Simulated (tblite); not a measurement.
System: MgV₂O₆, space group C2/m (No. 12).

Structure:
```cif
data_structure
_symmetry_space_group_name_H-M 'P 1'
_symmetry_Int_Tables_number 1
_cell_length_a 4.9589
_cell_length_b 4.9589
_cell_length_c 6.7310
_cell_angle_alpha 110.303
_cell_angle_beta 110.303
_cell_angle_gamma 41.354
_cell_volume 101.56
loop_
_atom_site_label
_atom_site_type_symbol
_atom_site_fract_x
_atom_site_fract_y
_atom_site_fract_z
_atom_site_occupancy
V1 V 0.19486 0.19486 0.65640 1
V2 V 0.80514 0.80514 0.34360 1
Mg1 Mg 0.00000 0.00000 0.00000 1
O1 O 0.34830 0.34830 0.88670 1
O2 O 0.65170 0.65170 0.11330 1
O3 O 0.30700 0.30700 0.43480 1
O4 O 0.69300 0.69300 0.56520 1
O5 O 0.03930 0.03930 0.72360 1
O6 O 0.96070 0.96070 0.27640 1
```

Method: tight-binding or semiempirical theory, collinear spins; energies at scaled volumes of the given cell, shape and fractions fixed, counted from the fit's minimum, third-order Birch-Murnaghan fit (tblite 0.8.0). Level: GFN1-xTB, collinear spin.

k mesh 1×1×1; occupations Fermi–Dirac; smearing width 0.05 eV; potentials the method's own minimal valence basis; fixed cell moment 4 μB; program settings supercell 2,2,1.

Predict the energy against volume. The volume takes the values 10.61, 10.83, 11.06, 11.28, 11.51, 11.74, 11.96 Å³/atom.

A third-order Birch–Murnaghan fit gives V0 = 10.73 Å³/atom, B0 = 97.9 GPa and B′ = 4.8. The energy is 0.45 meV/atom at volume 10.61 Å³/atom and 34.88 meV/atom at 11.96 Å³/atom; the lowest computed point is at volume 10.83 Å³/atom (0.29 meV/atom).

```
volume (Å³/atom)  energy (meV/atom)
           10.61               0.45
           10.83               0.29
           11.06               2.88
           11.28               7.89
           11.51              15.06
           11.74              24.13
           11.96              34.88
```

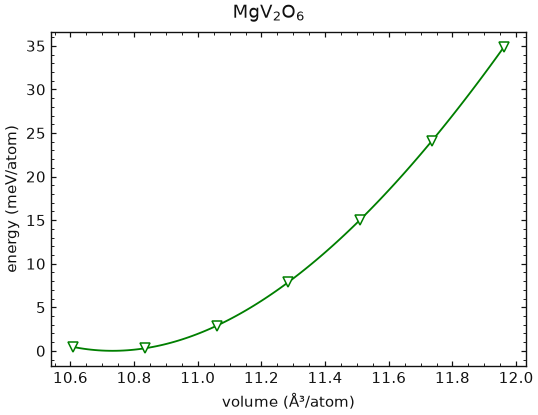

Keep in mind: gamma point supercell; settings unsound, not the property of this crystal; shape and atomic fractions are frozen while scaling, which makes layered, chain and framework solids too stiff.

Cost: 8 timed runs behind this took 1.9 to 14 s of wall time each (median 2 s), on one thread of Arm Neoverse V2. The hosts were shared with other jobs, which can slow a run.
